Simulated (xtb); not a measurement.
# CH2S (methanethial) at GFN2-xTB

Aim: the vertical ionisation energy of CH2S (methanethial) at GFN2-xTB, from 2 runs. 

The results are computed with xtb 6.7.1.

2 further runs of the same task are left out: 1 that didn't finish, 1 set aside as unsound or not needed.

**The experiment to reproduce.**

From NIST CCCBDB, for the gas: dipole moment 1.65 D.

The results are compared with them further down.

### Step 1. The structure to begin with

The species is CH2S (4 atoms), meant as a singlet with charge 0. SMILES: `C=S`. The shape was relaxed beforehand at GFN2-xTB.

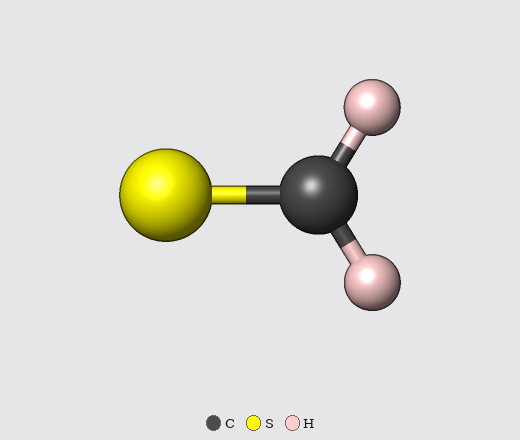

Viewed from a chosen angle; carbon dark grey, sulfur yellow, hydrogen pink.

### Step 2. Energy and forces at GFN2-xTB

detailed.inp reads:

```
$chrg 0
$spin 0
$end
```

mol.xyz reads:

```xyz
4
start
C     -0.08960000    -0.05156000    -0.04824000
S      1.32038000     0.43983000     0.54130000
H     -0.95295000    -0.19011000     0.58900000
H     -0.22233000    -0.25846000    -1.10236000
```

The run is started by

```sh
xtb mol.xyz --json --input detailed.inp --grad --gfn 2 > mol.out 2> xtb.err
```

Output, shortened:

```text
* xtb version 6.7.1
[...]
          :  # basis functions                  16          :
[...]
          :  # electrons                        12          :
[...]
          :  Hamiltonian                  GFN2-xTB          :
[...]
          :  net charge                          0          :
          :  unpaired electrons                  0          :
[...]
   *** convergence criteria satisfied after 11 iterations ***
[...]
         ::                     SUMMARY                     ::
         :::::::::::::::::::::::::::::::::::::::::::::::::::::
         :: total energy              -6.349849100509 Eh    ::
         :: gradient norm              0.000313742903 Eh/a0 ::
         :: HOMO-LUMO gap              1.239406552328 eV    ::
         ::.................................................::
         :: SCC energy                -6.416759175746 Eh    ::
         :: -> isotropic ES            0.002358997307 Eh    ::
         :: -> anisotropic ES         -0.000128847126 Eh    ::
         :: -> anisotropic XC          0.007803562179 Eh    ::
         :: -> dispersion             -0.001162717633 Eh    ::
         :: repulsion energy           0.066910075236 Eh    ::
         :: add. restraining           0.000000000000 Eh    ::
         :: total charge               0.000000000000 e     ::
         :::::::::::::::::::::::::::::::::::::::::::::::::::::
[...]
         6        2.0000           -0.3713627             -10.1053 (HOMO)
         7                         -0.3258153              -8.8659 (LUMO)
[...]
     #   Z          covCN         q      C6AA      α(0)
     1   6          2.827     0.013    27.713     8.626
     2  16          0.977    -0.143   145.135    20.376
     3   1          0.926     0.065     2.139     2.287
     4   1          0.926     0.065     2.140     2.287
[...]
     #   Z sym  total        # sym  WBO       # sym  WBO       # sym  WBO
 ---------------------------------------------------------------------------
     1   6      3.957 --     2      2.005     3      0.976     4      0.976
     2  16      2.040 --     1      2.005
     3   1      0.996 --     1      0.976
     4   1      0.996 --     1      0.976
 ---------------------------------------------------------------------------
[...]
molecular dipole:
                 x           y           z       tot (Debye)
 q only:       -0.505      -0.176      -0.211
   full:       -0.762      -0.265      -0.319       2.206
molecular quadrupole (traceless):
[...]
          | TOTAL ENERGY               -6.349849100509 Eh   |
          | GRADIENT NORM               0.000313742903 Eh/α |
          | HOMO-LUMO GAP               1.239406552328 eV   |
           -------------------------------------------------
[...]
```

Standard error:

```text
normal termination of xtb
```

It took 0.022 s on 1 thread of Arm Neoverse V1, shared host.

### Step 3. The doublet cation: a single-point energy at GFN2-xTB

struc.xyz reads:

```xyz
4
start
C     -0.089600    -0.051560    -0.048240
S      1.320380     0.439830     0.541300
H     -0.952950    -0.190110     0.589000
H     -0.222330    -0.258460    -1.102360
```

The run is started by

```sh
xtb struc.xyz -c 1 -u 1 --dipole --sp > run.log
```

Output, shortened:

```text
* xtb version 6.7.1
[...]
          :  # basis functions                  16          :
[...]
          :  # electrons                        11          :
[...]
          :  Hamiltonian                  GFN2-xTB          :
[...]
          :  net charge                          1          :
          :  unpaired electrons                  1          :
[...]
   *** convergence criteria satisfied after 12 iterations ***
[...]
         ::                     SUMMARY                     ::
         :::::::::::::::::::::::::::::::::::::::::::::::::::::
         :: total energy              -5.840355394523 Eh    ::
         :: gradient norm              0.033105337724 Eh/a0 ::
         :: HOMO-LUMO gap              1.808760527093 eV    ::
         ::.................................................::
         :: SCC energy                -5.907265469759 Eh    ::
         :: -> isotropic ES            0.123195304474 Eh    ::
         :: -> anisotropic ES         -0.010656561218 Eh    ::
         :: -> anisotropic XC          0.006590801069 Eh    ::
         :: -> dispersion             -0.000896790929 Eh    ::
         :: repulsion energy           0.066910075236 Eh    ::
         :: add. restraining           0.000000000000 Eh    ::
         :: total charge               1.000000000000 e     ::
         :::::::::::::::::::::::::::::::::::::::::::::::::::::
[...]
         6        1.0000           -0.6415822             -17.4583 (HOMO)
         7                         -0.5751115             -15.6496 (LUMO)
[...]
     #   Z          covCN         q      C6AA      α(0)
     1   6          2.827    -0.080    29.997     8.975
     2  16          0.977     0.646   115.839    18.204
     3   1          0.926     0.217     1.015     1.576
     4   1          0.926     0.217     1.015     1.575
[...]
molecular dipole:
                 x           y           z       tot (Debye)
 q only:        1.142       0.360       0.457
   full:        1.067       0.334       0.426       3.041
molecular quadrupole (traceless):
[...]
          | TOTAL ENERGY               -5.840355394523 Eh   |
          | GRADIENT NORM               0.033105337724 Eh/α |
          | HOMO-LUMO GAP               1.808760527093 eV   |
           -------------------------------------------------
[...]
```

Standard error:

```text
normal termination of xtb
```

Wall time 0.022 s (1 thread of Arm Neoverse V1, shared host).

### Step 4. What came out

Level: GFN2-xTB.

| quantity | value |
| --- | --- |
| singlet CH2S: total energy | -6.34985 Eh |
| singlet CH2S: dipole moment | 2.21 D |
| singlet CH2S: HOMO energy | -10.11 eV |
| singlet CH2S: LUMO energy | -8.87 eV |
| singlet CH2S: HOMO–LUMO gap | 1.24 eV |
| singlet CH2S: dispersion energy | -3.05 kJ/mol |
| singlet CH2S: largest force on an atom | 0.012 eV/Å |
| singlet CH2S: mean polarisability (D4 model) | 33.6 bohr³ |
| doublet cation: total energy | -5.84036 Eh |
| doublet cation: HOMO energy (partly filled) | -17.46 eV |
| doublet cation: LUMO energy | -15.65 eV |
| doublet cation: dispersion energy | -2.35 kJ/mol |
| doublet cation: mean polarisability (D4 model) | 30.3 bohr³ |
| vertical ionisation energy (to the doublet cation) | 13.864 eV |

What this shows: Removing an electron at fixed nuclei costs 13.86 eV (1338 kJ/mol). xTB total energies overstate such differences by several eV unless an empirical shift is taken off; none is applied here. Mulliken charges (singlet CH2S) run from -0.14 on S2 to +0.07 on H3. The measured dipole moment is 1.65 D (NIST CCCBDB); the computed value is 0.56 D (34 %) too high.
